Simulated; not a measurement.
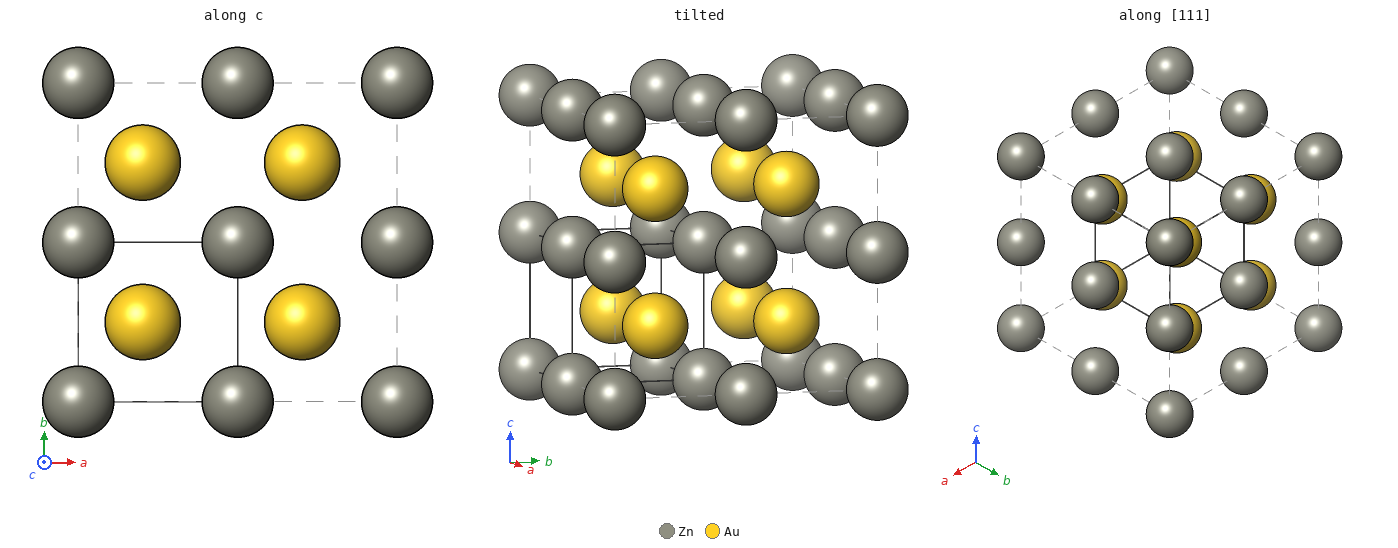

Spheres-only drawing of the structure, looking along the c axis, slightly off an axis and along [111]. The solid frame is a single conventional unit cell within a 2×2×2 block. Cell: a = 3.147 Å, b = 3.147 Å, c = 3.147 Å, α = 90.00°, β = 90.00°, γ = 90.00°.

Notes on the structure:

- Composition: ZnAu.
- Space group Pm (No. 6), lattice primitive monoclinic.
- With Z = 1, the cell contains 1 Zn, 1 Au.

It goes back to a structure as deposited in the Crystallography Open Database. The cell was then strained or its atoms displaced on purpose. A calculation with the program used it as input.

At this level of theory the run's own cell isn't at rest (forces up to 1.4 eV/Å), so its distances can differ from those at equilibrium, the more so the softer the solid.

The PBEsol single point behind this (2 atoms in its input) needed 82 s of wall time on one thread of Arm Neoverse V2, with a peak memory of 0.9 GiB. The host was shared with other jobs. The program was a development build.
